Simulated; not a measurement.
## Run report: TiO$_{2}$, single-point calculation

The run: single-point calculation of TiO$_{2}$ (12 atoms in the cell). Method and program: DFT, PBEsol, plane waves, PAW, Ueff = 2 eV on Ti d, no spin polarisation.

The structure derives from a Materials Project entry. Figures and captions count atoms from 1; the log counts them from 0 in places.

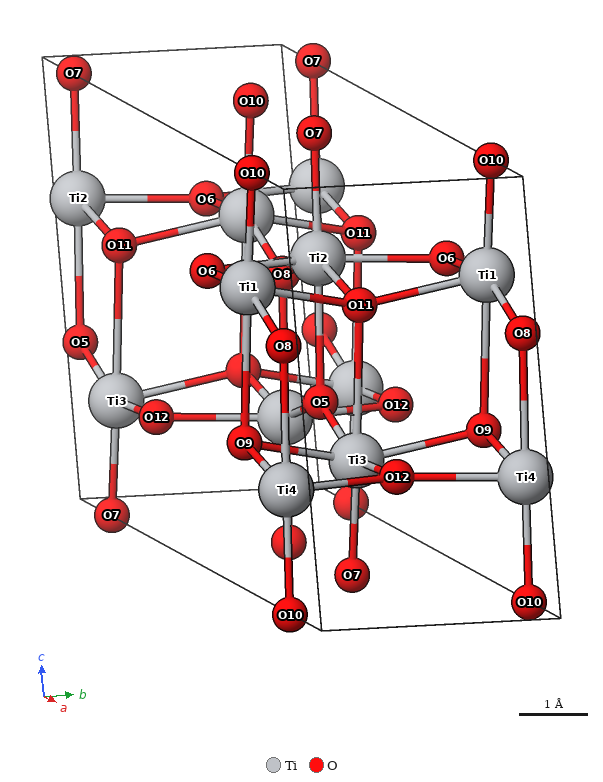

*The structure as given in the input (ball-and-stick view of the cell 2 times as large as that of the calculation, set on its symmetry axes, seen slightly off an axis; atoms are numbered from 1 in the order of the input).*

**Input**
```yaml
crystal:
  lattice:
    - [6.0189180873, -1.8464303487, -0.0043749648]
    - [6.0189180873, 1.8464303487, -0.0043749648]
    - [-1.8907032835, 0.0, 6.3026713927]
  atoms:
    - { symbol: Ti, position: [0.8066231087, 0.8066231087, 0.7197250288] }
    - { symbol: Ti, position: [0.1010543779, 0.1010543779, 0.710237951] }
    - { symbol: Ti, position: [0.1933768913, 0.1933768913, 0.2802749712] }
    - { symbol: Ti, position: [0.8989456221, 0.8989456221, 0.289762049] }
    - { symbol: O, position: [0.0588657873, 0.0588657873, 0.3723663719] }
    - { symbol: O, position: [0.6383550372, 0.6383550372, 0.7068043956] }
    - { symbol: O, position: [0.1318215088, 0.1318215088, 0.0024944285] }
    - { symbol: O, position: [0.9411342127, 0.9411342127, 0.6276336281] }
    - { symbol: O, position: [0.7353443504, 0.7353443504, 0.3469713384] }
    - { symbol: O, position: [0.8681784912, 0.8681784912, 0.9975055715] }
    - { symbol: O, position: [0.2646556496, 0.2646556496, 0.6530286616] }
    - { symbol: O, position: [0.3616449628, 0.3616449628, 0.2931956044] }
basis:
  ecutwfc: 420
kpoints:
  mp_grid: { grid: [6, 6, 4] }
hamiltonian:
  xc: pbesol
  hubbard: { sites: [{ species: Ti, l: d, u_eff: 2.0 }], double_counting: amf }
scf:
  occupations: { method: gaussian, width: 0.02 }
output:
  forces: true
  eigenvalues: true
  stress: true
```

Launch command:
```bash
dft run input.yaml --threads 2 --pin off --max-ram 5120MiB --backend cpu --events-out ev --progress --plain --runs-dir out
```

**What the program printed**
```
Ti: projections on atomic orbitals take those of the free atom [Ne] 3s2 3p6 3d2 4s2, of charge +0.00 (hamiltonian.pseudopotentials.projection_atoms); the dataset's partial waves leave at most 4.1e-7 of an orbital's norm unspanned inside its sphere
O: projections on atomic orbitals take those of the free atom [He] 2s2 2p4, of charge +0.00 (hamiltonian.pseudopotentials.projection_atoms); the dataset's partial waves leave at most 1.9e-8 of an orbital's norm unspanned inside its sphere
Engine: dft, x86_64-unknown-linux-gnu
Pseudopotentials: kind: paw
Pseudopotential: Ti, paw, valence charge 12, recommended cutoff 420 eV (normal), Ti.paw
Pseudopotential: O, paw, valence charge 6, recommended cutoff 420 eV (normal), O.paw
Functional definition: PBEsol
  exchange = pbesol_x
  correlation = pbesol_c
Crystal: 12 atoms, lattice volume = 140.059 Å³
Basis set: ecut = 420 eV, 2741 PW (Γ), exchange–correlation on 90×90×90 points (8 copies of the dense FFT grid, shifted against one another)
Bands: 60, of which v1, the nominal top of the filled ones, is band 48 counted from 1 (47 counted from 0)
Symmetry: 4 space group operations
Space group: C2/m (ITA 12), of the structure as read, at distance tolerance 5.2e-5 Å
k-points: 47 of 144
Non-local potential: Ti, projectors of the file, l = 0: 3, l = 1: 2, l = 2: 3, l = 3: 1
Non-local potential: O, projectors of the file, l = 0: 2, l = 1: 2, l = 2: 1
PAW form: soft (Blöchl's): semilocal exchange-correlation on the pseudo side does not see the compensation charge
PAW frozen core: Ti, regenerated for the run's functional, and the local potential with it (the file was generated under x = pbe(κ = 0.804, μ = 0.2195149727645171), c = pbe(β = 0.06672455060314922))
PAW frozen core: O, regenerated for the run's functional, and the local potential with it (the file was generated under x = pbe(κ = 0.804, μ = 0.2195149727645171), c = pbe(β = 0.06672455060314922))
PAW one-centre angular grid: Ti, 590 points (default); XC on 64 Gauss nodes
PAW one-centre angular grid: O, 110 points (default); XC on 64 Gauss nodes
Initial density: superposition of atomic densities (chi_scale 0.1, normalization cell, long waves of neutral atoms under a Hubbard term (reshape's long-wave potential 0.07 eV rms, cloud 2.26 Å wide))
Initial wavefunctions: pseudopotential atomic-orbital guess
Functional: x = pbesol(κ = 0.804, μ = 0.12345679012345678), c = pbesol(β = 0.046)
SCF iter   1: F=—  HF=-14400.353460 eV  |F-HF|=—  |Δ(HF+E_count)|=         —  Δρ=5.54e-2  dr2=4.75e0  ethr=3.10e-3  ⟨swp⟩=5.0  Hψ=10484  notcnv=0
preconditioner: auto → Resta (q_TF=auto, 2.562 Å⁻¹)  ε∞=7.3  [insulator: Δε(μ)=2.735 eV  Ē_g=9.975 eV  σ=0.020 eV  W_gap=1.00  n_scr=44 (ndim 8)  ℏωp=25.1 eV  f_vac=0.039  D(μ)=0.00/eV (n_scr^D=0)  ε∞_Penn≈7.3]
SCF iter   2: F=—  HF=-14399.777405 eV  |F-HF|=—  |Δ(HF+E_count)|=   5.76e-1  Δρ=3.34e-2  dr2=1.65e0  ethr=3.10e-3  ⟨swp⟩=2.0  Hψ=4640  notcnv=0  defer=250
SCF iter   3: F=—  HF=-14399.655665 eV  |F-HF|=—  |Δ(HF+E_count)|=   1.22e-1  Δρ=2.41e-2  dr2=9.72e-1  ethr=1.71e-3  ⟨swp⟩=3.0  Hψ=4176  notcnv=0  defer=250
SCF iter   4: F=—  HF=-14399.486054 eV  |F-HF|=—  |Δ(HF+E_count)|=   1.70e-1  Δρ=6.39e-3  dr2=8.66e-2  ethr=1.01e-3  ⟨swp⟩=2.1  Hψ=4436  notcnv=0  defer=245
SCF iter   5: F=—  HF=-14399.499246 eV  |F-HF|=—  |Δ(HF+E_count)|=   1.32e-2  Δρ=5.19e-3  dr2=4.11e-2  ethr=9.02e-5  ⟨swp⟩=2.1  Hψ=4252  notcnv=0  defer=247
SCF iter   6: F=—  HF=-14399.502689 eV  |F-HF|=—  |Δ(HF+E_count)|=   3.44e-3  Δρ=1.72e-3  dr2=6.49e-3  ethr=4.28e-5  ⟨swp⟩=2.1  Hψ=4116  notcnv=0  defer=247
SCF iter   7: F=—  HF=-14399.508754 eV  |F-HF|=—  |Δ(HF+E_count)|=   6.07e-3  Δρ=1.16e-3  dr2=1.86e-3  ethr=6.76e-6  ⟨swp⟩=2.0  Hψ=4146  notcnv=0  defer=247
SCF iter   8: F=—  HF=-14399.509566 eV  |F-HF|=—  |Δ(HF+E_count)|=   8.12e-4  Δρ=3.77e-4  dr2=2.66e-4  ethr=1.94e-6  ⟨swp⟩=2.0  Hψ=3970  notcnv=0  defer=247
SCF iter   9: F=—  HF=-14399.510169 eV  |F-HF|=—  |Δ(HF+E_count)|=   6.03e-4  Δρ=1.82e-4  dr2=7.74e-5  ethr=2.77e-7  ⟨swp⟩=2.0  Hψ=3816  notcnv=0  defer=247
SCF iter  10: F=—  HF=-14399.510198 eV  |F-HF|=—  |Δ(HF+E_count)|=   2.89e-5  Δρ=9.91e-5  dr2=2.06e-5  ethr=8.06e-8  ⟨swp⟩=2.0  Hψ=3903  notcnv=0  defer=247
SCF iter  11: F=—  HF=-14399.510221 eV  |F-HF|=—  |Δ(HF+E_count)|=   2.31e-5  Δρ=3.33e-5  dr2=2.64e-6  ethr=2.15e-8  ⟨swp⟩=2.0  Hψ=3737  notcnv=0  defer=247
SCF iter  12: F=—  HF=-14399.510224 eV  |F-HF|=—  |Δ(HF+E_count)|=   3.24e-6  Δρ=1.39e-5  dr2=3.13e-7  ethr=2.75e-9  ⟨swp⟩=2.0  Hψ=3944  notcnv=0  defer=247
SCF iter  13: F=—  HF=-14399.510225 eV  |F-HF|=—  |Δ(HF+E_count)|=   1.14e-7  Δρ=9.43e-6  dr2=1.15e-7  ethr=1.04e-10  ⟨swp⟩=12.2  Hψ=12860  notcnv=0
SCF iter  14: F=-14399.510225 eV  HF=-14399.510225 eV  |F-HF|=2.56e-9  |Δ(HF+E_count)|=  9.86e-10  Δρ=3.52e-6  dr2=1.64e-8  ethr=1.04e-10  ⟨swp⟩=4.0  Hψ=8957  notcnv=0
SCF 1 converged in 14 iterations: F = -14399.510225 eV  dr2 = 1.64e-8
  greatest PAW one-centre occupation: 0.999 electrons in one spin orbital (limit 2), on the Ti atom at site 3 (counted from 0), in its partial waves of l = 0
```

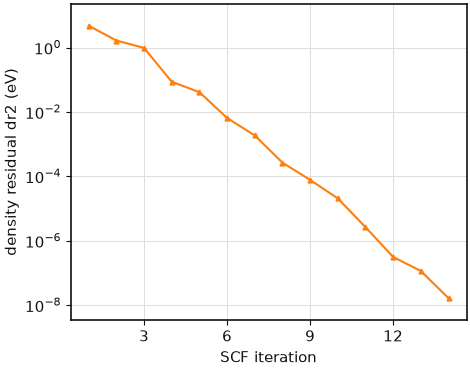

*Convergence of the self-consistent field: density residual dr2 against the SCF iteration.*

The residual falls at every step.

```
SCF converged after 14 iterations
Free energy (F): -14399.510225 eV
Harris-Foulkes:  -14399.510225 eV  (|F-HF|=2.56e-9)
Internal energy: -14399.510225 eV  (E = F + TS)
E sigma→0 (E₀):  -14399.510225 eV
Fermi energy:    8.068374 eV
--- Per-component energies (eV) ---
  E_band       = -947.853829
  E_kinetic    = 2493.633589
  E_local      = -7820.921797  (includes V_loc(G=0)·N_el)
  E_nonlocal   = 402.694356
  E_hartree    = 3084.909838
  E_xc         = -973.940889
  E_vxc        = -1239.629281  (∫ρ·V_xc dr)
  E_hubbard    = -0.100703  (on-site DFT+U / exact-exchange correction)
  E_vhub       = -0.201405  (the Hubbard potential's part of the band-sum identity)
  E_paw        = -5299.880334  (= ΣΔE_a)
  E_vpaw       = -953.271357  (= ΣTr[D̂ρ^β])
  E_aug_tail   = 0.020043  (compensation charges beyond the density's cutoff)
  E_ewald      = -6286.764167
  E_core_change = 0.839841  (= ΣΔE_core)
  E_smearing   = -0.000000  (= −TS)
  E_closure    = 0.000000  (closes the sum)
  Σ components = -14399.510225   (vs F -14399.510225, Δ=0.00e0)
DFT+U double counting: amf (around mean field; hamiltonian.hubbard.double_counting)
--- Forces (eV/Å), atoms counted from 1 ---
  atom   1  Ti    -0.03002893     0.00000000     0.03139421
  atom   2  Ti     0.01175964    -0.00000000    -0.03070853
  atom   3  Ti     0.03002893    -0.00000000    -0.03139421
  atom   4  Ti    -0.01175964     0.00000000     0.03070853
  atom   5  O     -0.01954315    -0.00000000     0.02199020
  atom   6  O      0.01118910     0.00000000     0.00513662
  atom   7  O      0.00034616     0.00000000     0.03966009
  atom   8  O      0.01954315     0.00000000    -0.02199020
  atom   9  O      0.00991221     0.00000000     0.00213946
  atom  10  O     -0.00034616    -0.00000000    -0.03966009
  atom  11  O     -0.00991221    -0.00000000    -0.00213946
  atom  12  O     -0.01118910    -0.00000000    -0.00513662
  max |Σ_I F_I| component: 3.47e-18 eV/Å
--- Stress (GPa, compression-positive) ---
        3.380387       0.000000      -0.036173
        0.000000       4.157212      -0.000000
       -0.036173      -0.000000      -0.326658
  P = ⅓ Tr σ = 2.4036 GPa (24.036 kbar)
--- Band table (eV; the first three rows and the last of 47) ---
  k-point 0: bands = ["-49.0562", "-49.0428", "-48.9328", "-48.9267", "-25.6497", "-25.6008", "-25.5544", "-25.4581", "-25.4245", "-25.4233", "-25.3885", "-25.3560", "-25.2989", "-25.2939", "-25.2840", "-25.2769", "-10.8798", "-10.1580", "-9.7183", "-9.5840", "-9.4446", "-9.4014", "-9.0544", "-8.9400", "2.2882", "2.3139", "2.5690", "2.6253", "3.0679", "3.3067", "3.3601", "3.4194", "3.6551", "3.9975", "4.5998", "4.6345", "4.7126", "5.2064", "5.2540", "5.3103", "5.3311", "5.3982", "5.7007", "5.7514", "5.7776", "5.8886", "6.2677", "6.3636", "9.5415", "9.9667", "10.0973", "10.2099", "10.2476", "10.7598", "11.2201", "11.4387", "11.5924", "11.6803", "11.8444", "11.9115"]
  k-point 1: bands = ["-49.0559", "-49.0430", "-48.9331", "-48.9264", "-25.6473", "-25.6017", "-25.5324", "-25.4606", "-25.4258", "-25.4217", "-25.3928", "-25.3738", "-25.3014", "-25.2951", "-25.2815", "-25.2760", "-10.8314", "-10.1796", "-9.7600", "-9.5833", "-9.4203", "-9.3976", "-9.0819", "-8.9313", "2.2590", "2.3126", "2.4796", "2.6175", "3.1860", "3.3073", "3.3441", "3.5993", "3.7158", "3.7814", "4.6437", "4.7833", "4.8232", "5.0674", "5.1258", "5.2531", "5.4450", "5.4923", "5.5551", "5.7547", "5.8281", "5.9769", "6.1840", "6.2246", "9.6008", "9.9907", "10.1506", "10.1644", "10.2932", "10.7001", "11.1206", "11.3955", "11.4895", "11.6942", "11.9893", "12.0630"]
  k-point 2: bands = ["-49.0557", "-49.0431", "-48.9334", "-48.9261", "-25.6469", "-25.6027", "-25.4801", "-25.4590", "-25.4519", "-25.4265", "-25.4207", "-25.3690", "-25.3034", "-25.2963", "-25.2795", "-25.2751", "-10.7772", "-10.2066", "-9.7936", "-9.5861", "-9.4006", "-9.3952", "-9.1082", "-8.9227", "2.2193", "2.2825", "2.4568", "2.6098", "3.2847", "3.3079", "3.3489", "3.5028", "3.9489", "4.0325", "4.3001", "4.6781", "4.9184", "4.9789", "5.0986", "5.3166", "5.3470", "5.6235", "5.6373", "5.8166", "5.9372", "5.9401", "6.0070", "6.1587", "9.6780", "9.9637", "10.1402", "10.2071", "10.3198", "10.6143", "11.1915", "11.2010", "11.4657", "11.6878", "11.6995", "12.0698"]
  k-point 46: bands = ["-49.0542", "-49.0433", "-48.9338", "-48.9267", "-25.6014", "-25.5345", "-25.5007", "-25.4545", "-25.4313", "-25.4307", "-25.4193", "-25.3995", "-25.3512", "-25.3264", "-25.2953", "-25.2726", "-10.5483", "-10.2491", "-9.7156", "-9.7019", "-9.5893", "-9.3554", "-9.0300", "-9.0249", "2.3900", "2.4462", "2.6557", "2.6882", "2.8284", "3.0974", "3.1570", "3.8131", "3.9400", "4.0576", "4.5919", "4.6029", "4.7856", "4.8615", "5.1544", "5.3534", "5.3585", "5.3641", "5.4680", "5.5401", "5.7022", "6.2405", "6.3604", "6.3764", "9.8717", "9.9514", "10.1406", "10.2955", "10.2999", "10.4692", "11.1699", "11.3625", "11.4769", "11.5077", "11.8846", "11.9996"]
Occupation matrices written to [file]
```

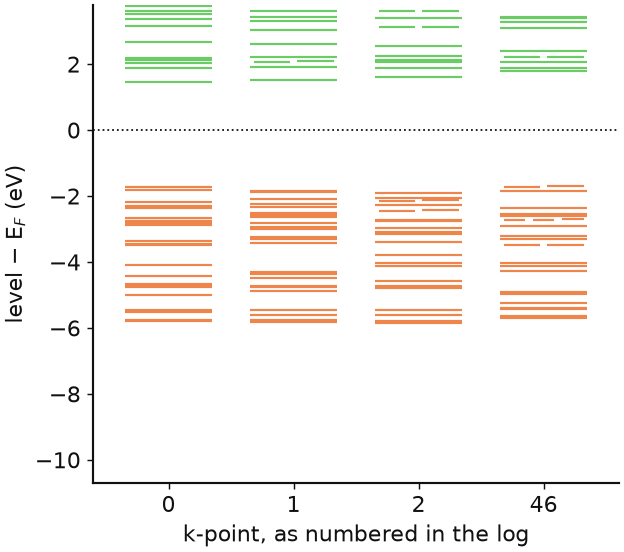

*Kohn–Sham levels near the Fermi level (dotted) at the few k-points that the log prints; levels within 0.02 eV of each other stand side by side.*

Among these points the highest filled and lowest empty levels are 3.17 eV apart; the gap on the full mesh, 2.95 eV, has an edge at a point that isn't printed.

**Key numbers**

```json
{"quantity": "outcome", "value": "converged"}
{"quantity": "space group (tolerance 0.01 Å)", "value": "C2/m (12)"}
{"quantity": "electrons treated", "value": "96"}
{"quantity": "free energy", "value": "−14399.5102 eV"}
{"quantity": "Fermi energy", "value": "8.068 eV"}
{"quantity": "gap on the k-point mesh", "value": "2.95 eV"}
{"quantity": "pressure", "value": "2.40 GPa"}
{"quantity": "largest force (length of the vector)", "value": "0.043 eV/Å"}
{"quantity": "hardware", "value": "2 threads of AMD EPYC (Zen 5), 32 GiB of memory available, shared host"}
{"quantity": "wall time", "value": "6.7 s (CPU time 13 s)"}
{"quantity": "peak memory", "value": "0.94 GiB"}
```

**Notes**

Settings chosen away from the usual ones: hamiltonian.hubbard set to {"sites": [{"species": "Ti", "l": "d", "u_eff": 2.0}], "double_counting": "amf"}.
